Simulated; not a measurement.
# LuSb: structure and electronic properties, part 3 of 3

This session takes LuSb and sets out to relax cell and atoms and compute bands, density of states and charges.

DFT LDA, scalar-relativistic, plane waves, PAW. Earlier steps stand in the parts before.

## (4) Electronic structure at the relaxed geometry

input.yaml reads:

```yaml
crystal:
  lattice:
    - [0.0, 2.9643665995, 2.9643665995]
    - [2.9643665995, 0.0, 2.9643665995]
    - [2.9643665995, 2.9643665995, 0.0]
  atoms:
    - { symbol: Lu, position: [0.0, 0.0, 0.0] }
    - { symbol: Sb, position: [0.5, 0.5, 0.5] }
basis:
  ecutwfc: 420
kpoints:
  mp_grid: { grid: [12, 12, 12] }
  band_path:
    path:
      - [[0.0, 0.0, 0.0], [0.5, 0.0, 0.5], [0.625, 0.25, 0.625]]
      - [[0.375, 0.375, 0.75], [0.0, 0.0, 0.0], [0.5, 0.5, 0.5], [0.5, 0.25, 0.75], [0.5, 0.0, 0.5]]
    npoints: 14
hamiltonian:
  xc: lda
scf:
  occupations: { method: gaussian, width: 0.1 }
  n_extra_bands: 6
output:
  forces: true
  stress: true
  eigenvalues: true
  populations: true
  dos: { projected: true, de: 0.02, nscf_kmesh: { grid: [18, 18, 18] } }
  bader: true
```

The run is started by

```console
$ dft run input.yaml --threads 1 --pin off --max-ram 2560MiB --backend cpu --events-out ev --progress --plain --runs-dir out
```

The program printed:

```text
Warning: RAYON_NUM_THREADS=1 ignored (pool sized by the plan → 1); use --threads N
Lu: projections on atomic orbitals take those of the free atom [Kr 4d10] 4f14 5s2 5p6 5d1 6s2, of charge +0.00 (hamiltonian.pseudopotentials.projection_atoms); the dataset's partial waves leave at most 5.1e-5 of an orbital's norm unspanned inside its sphere
scf.n_extra_bands = 6 over 20 filled bands (N_el = 40.0): the run solves 26 bands
Engine: dft, x86_64-unknown-linux-gnu
Pseudopotentials: kind: paw
Pseudopotential: Lu, paw, valence charge 25, recommended cutoff 420 eV (normal), Lu.paw
Pseudopotential: Sb, paw, valence charge 15, recommended cutoff 420 eV (normal), Sb.paw
Functional definition: SPW92
  exchange = slater_x
  correlation = pw_c
Crystal: 2 atoms, lattice volume = 52.099 Å³
Basis set: ecut = 420 eV, 965 PW (Γ)
Bands: 26, of which v1, the nominal top of the filled ones, is band 20 counted from 1 (19 counted from 0)
Symmetry: 48 space group operations
Space group: Fm-3m (ITA 225), of the structure as read, at distance tolerance 3.7e-5 Å
k-points: 72 of 1728
Non-local potential: Lu, projectors of the file, l = 0: 3, l = 1: 2, l = 2: 2, l = 3: 3
Non-local potential: Sb, projectors of the file, l = 0: 2, l = 1: 2, l = 2: 2, l = 3: 2
PAW form: soft (Blöchl's): semilocal exchange-correlation on the pseudo side does not see the compensation charge
PAW frozen core: Lu, regenerated for the run's functional, and the local potential with it (the file was generated under x = pbe(κ = 0.804, μ = 0.2195149727645171), c = pbe(β = 0.06672455060314922))
PAW frozen core: Sb, regenerated for the run's functional, and the local potential with it (the file was generated under x = pbe(κ = 0.804, μ = 0.2195149727645171), c = pbe(β = 0.06672455060314922))
PAW one-centre angular grid: Lu, 590 points (default); XC on 64 Gauss nodes
PAW one-centre angular grid: Sb, 590 points (default); XC on 64 Gauss nodes
Initial density: superposition of atomic densities (neutral atoms: chi_scale 0, normalization atom), corrected by the library's trained network
Initial wavefunctions: pseudopotential atomic-orbital guess
Functional: x = slater, c = lda
SCF iter   1: F=—  HF=-20830.923890 eV  |F-HF|=—  |Δ(HF+E_count)|=         —  Δρ=5.48e-3  dr2=6.00e-3  ethr=1.77e-3  ⟨swp⟩=5.8  Hψ=8968  notcnv=0
preconditioner: auto → Kerker (q_TF=auto, 2.611 Å⁻¹)  [metal: Δε(μ)=0.071 eV  Ē_g=18.309 eV  σ=0.100 eV  W_gap=0.36  n_scr=14 (ndim 8)  ℏωp=31.7 eV  f_vac=0.000  D(μ)=0.29/eV (n_scr^D=0)]
SCF iter   2: F=—  HF=-20830.919834 eV  |F-HF|=—  |Δ(HF+E_count)|=   4.06e-3  Δρ=3.15e-3  dr2=2.55e-3  ethr=1.50e-5  ⟨swp⟩=3.4  Hψ=5347  notcnv=0  defer=12
SCF iter   3: F=—  HF=-20830.918485 eV  |F-HF|=—  |Δ(HF+E_count)|=   1.35e-3  Δρ=1.97e-3  dr2=1.03e-3  ethr=6.36e-6  ⟨swp⟩=3.0  Hψ=3546  notcnv=0  defer=12
SCF iter   4: F=—  HF=-20830.918283 eV  |F-HF|=—  |Δ(HF+E_count)|=   2.01e-4  Δρ=9.04e-4  dr2=3.12e-4  ethr=2.58e-6  ⟨swp⟩=2.3  Hψ=2767  notcnv=0  defer=12
SCF iter   5: F=—  HF=-20830.918204 eV  |F-HF|=—  |Δ(HF+E_count)|=   7.89e-5  Δρ=1.72e-4  dr2=2.50e-5  ethr=7.79e-7  ⟨swp⟩=2.7  Hψ=3208  notcnv=0  defer=12
SCF iter   6: F=—  HF=-20830.918197 eV  |F-HF|=—  |Δ(HF+E_count)|=   7.35e-6  Δρ=5.50e-5  dr2=1.31e-6  ethr=6.25e-8  ⟨swp⟩=2.2  Hψ=3250  notcnv=0  defer=12
SCF iter   7: F=—  HF=-20830.918196 eV  |F-HF|=—  |Δ(HF+E_count)|=   5.95e-7  Δρ=1.13e-5  dr2=8.32e-8  ethr=2.50e-10  ⟨swp⟩=10.7  Hψ=14137  notcnv=0
SCF iter   8: F=-20830.918196 eV  HF=-20830.918196 eV  |F-HF|=2.61e-8  |Δ(HF+E_count)|=   1.82e-8  Δρ=2.62e-6  dr2=3.75e-9  ethr=2.08e-10  ⟨swp⟩=6.1  Hψ=8132  notcnv=0
SCF 1 converged in 8 iterations: F = -20830.918196 eV  dr2 = 3.75e-9
NSCF: frozen V_eff on 86 k-points
NSCF: frozen V_eff on 195 k-points
SCF converged after 8 iterations
Free energy (F): -20830.918196 eV
Harris-Foulkes:  -20830.918196 eV  (|F-HF|=2.61e-8)
Internal energy: -20830.916736 eV  (E = F + TS)
E sigma→0 (E₀):  -20830.917466 eV
Entropy (-TS):   -0.001461 eV (-0.730 meV/atom)
Fermi energy:    13.139225 eV
--- Per-component energies (eV) ---
  E_band       = -132.450571
  E_kinetic    = 631.593795
  E_local      = -8341.403842  (includes V_loc(G=0)·N_el)
  E_nonlocal   = 955.446090
  E_hartree    = 3566.762797
  E_xc         = -356.159031
  E_vxc        = -357.759019  (∫ρ·V_xc dr)
  E_paw        = -11564.851826  (= ΣΔE_a)
  E_vpaw       = -153.856081  (= ΣTr[D̂ρ^β])
  E_aug_tail   = 0.000025  (compensation charges beyond the density's cutoff)
  E_ewald      = -5725.182201
  E_core_change = 2.877458  (= ΣΔE_core)
  E_smearing   = -0.001461  (= −TS)
  E_closure    = -0.000000  (closes the sum)
  Σ components = -20830.918196   (vs F -20830.918196, Δ=0.00e0)
--- Forces (eV/Å), atoms counted from 1 ---
  atom   1  Lu     0.00000000    -0.00000000    -0.00000000
  atom   2  Sb     0.00000000    -0.00000000     0.00000000
  max |Σ_I F_I| component: 8.05e-29 eV/Å
--- Stress (GPa, compression-positive) ---
       -0.001800      -0.000000      -0.000000
        0.000000      -0.001800       0.000000
       -0.000000       0.000000      -0.001800
  P = ⅓ Tr σ = -0.0018 GPa (-0.018 kbar)
--- Band table (eV; the first three rows and the last of 72) ---
  k-point 0: bands = ["-43.1411", "-14.8646", "-14.8646", "-14.8207", "-14.8207", "-14.8207", "-13.8214", "-13.8214", "-13.8214", "2.4279", "7.9944", "7.9944", "7.9944", "8.0142", "8.0494", "8.0494", "8.0494", "14.2149", "14.2149", "14.2149", "14.3395", "14.3395", "14.3395", "15.1921", "15.1921", "17.3745"]
  k-point 1: bands = ["-43.1409", "-14.8701", "-14.8701", "-14.8212", "-14.8205", "-14.8205", "-13.8266", "-13.8154", "-13.8154", "2.5181", "7.9931", "7.9970", "7.9970", "8.0152", "8.0478", "8.0478", "8.0494", "13.1519", "13.5398", "13.5398", "14.5460", "14.5460", "14.8233", "15.8762", "15.8762", "17.9803"]
  k-point 2: bands = ["-43.1406", "-14.8848", "-14.8848", "-14.8225", "-14.8197", "-14.8197", "-13.8408", "-13.7994", "-13.7994", "2.7808", "7.9896", "8.0045", "8.0045", "8.0181", "8.0437", "8.0437", "8.0497", "11.8129", "12.7570", "12.7570", "14.8209", "14.8209", "14.9879", "17.0133", "17.0133", "19.1986"]
  k-point 71: bands = ["-43.1387", "-14.9151", "-14.8630", "-14.8199", "-14.8199", "-14.8108", "-13.8692", "-13.8692", "-13.7909", "4.3397", "8.0091", "8.0228", "8.0228", "8.0344", "8.0344", "8.0378", "8.0558", "10.3665", "10.3665", "10.4156", "15.7138", "15.8120", "15.8120", "17.3710", "18.0518", "21.3664"]
--- Löwdin populations: 2 sites ---
  site symbol       q [e]
     0     Lu     24.7873
     1     Sb     15.1642
  spilling = 0.001211 (of n_electrons = 40.000000)
--- Bader charges: 2 sites ---
  site symbol  charge [e]  shift [e]
     0     Lu      1.4539     0.0000
     1     Sb     -1.4539     0.0000
  estimated error of the sums over rays = 5.4e-4 e
```

Run time: 56 s. Hardware: 1 thread of Intel Xeon at 2.50GHz (Skylake/Cascade Lake), shared host; peak memory 0.45 GiB.

Per atom:

```
atom  Löwdin electrons  Bader charge (e)  Bader volume (Å³)
 Lu1             24.79             +1.45               16.6
 Sb2             15.16             -1.45               35.5
```

bands.tsv at the labelled points (eV, zero at the Fermi level; the bands nearest the Fermi level):

```
point  band 17  band 18  band 19  band 20  band 21  band 22  band 23  band 24
    Γ    -5.09     1.08     1.08     1.08     1.20     1.20     1.20     2.05
    X    -5.10    -3.34    -0.76    -0.76    -0.60     1.95     3.07     4.23
    U    -5.09    -3.22    -3.08    -1.40     0.92     3.56     3.67     4.21
    K    -5.09    -3.22    -3.08    -1.40     0.92     3.56     3.67     4.21
    Γ    -5.09     1.08     1.08     1.08     1.20     1.20     1.20     2.05
    L    -5.07    -5.07    -1.91    -1.91     3.30     3.38     3.38     3.68
    W    -5.08    -2.77    -2.77    -2.72     2.58     2.67     2.67     4.23
    X    -5.10    -3.34    -0.76    -0.76    -0.60     1.95     3.07     4.23
```

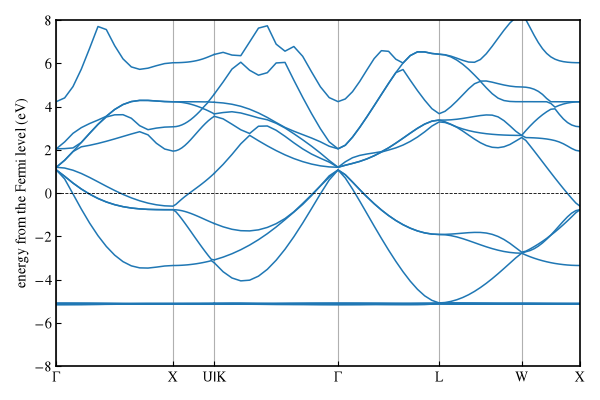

Bands along the path. Deeper bands lie below the window drawn.

States per cell in windows of 1 eV, from dos.tsv and pdos.tsv (zero at the Fermi level):

```
from  to  total  Lu 5d  Lu 4f  Sb 5p
  -8  -7   0.00   0.00   0.00   0.00
  -7  -6   0.00   0.00   0.00   0.00
  -6  -5  14.01   0.02  13.92   0.05
  -5  -4   0.60   0.14   0.03   0.31
  -4  -3   1.14   0.23   0.02   0.72
  -3  -2   1.41   0.44   0.01   0.88
  -2  -1   2.35   0.92   0.01   1.35
  -1   0   0.49   0.20   0.00   0.28
   0   1   0.44   0.31   0.00   0.10
   1   2   1.07   0.82   0.00   0.11
   2   3   2.25   1.61   0.00   0.14
   3   4   2.68   2.03   0.00   0.21
```

The solved bands begin to run out at 4.2 eV, so nothing above is shown.

A further 20 or so states lie below the table's range.

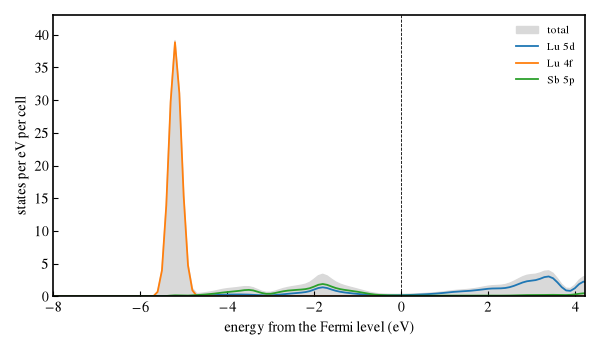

Total and projected density of states, smoothed over about 0.40 eV.

## (5) Outcome

The summary covers parts 1 to 3. Changes of volume or cell count from the first structure of part 1.

```
                   quantity                                                                      value
relaxed cell (conventional)  a = 5.929 Å, b = 5.929 Å, c = 5.929 Å, α = 90.00°, β = 90.00°, γ = 90.00°
       space group (0.01 Å)                                                            Fm-3m (No. 225)
                     volume                                                              26.05 Å³/atom
                        gap                                                               none (metal)
  states at the Fermi level                                                       0.30 per eV per cell
              Bader charges                                                       Lu +1.45, Sb -1.45 e
```

Relaxation lowered the volume by 7.2 %. Measured lattice constant a of LuSb: 6.06 Å (quoted in “Electronic structure of RSb (R = Y, Ce, Gd, Dy, Ho, Tm, Lu) studied by angle-resolved photoemission spectroscopy”, 2017, arxiv:1704.06237). This calculation gives 5.929 Å (-2.2 %). That is the cell relaxed with LDA, without thermal expansion or zero-point motion. Bands cross the Fermi level: a metal at this level of theory. Of the projected weight within 0.25 eV of the Fermi level, the largest part is Lu 5d (59 %) and Sb 5p (39 %). Bader charges reach 1.5 e, so charge transfer in this metal is strong. Spin-orbit coupling is left out, which matters for the bands of Lu, Sb.
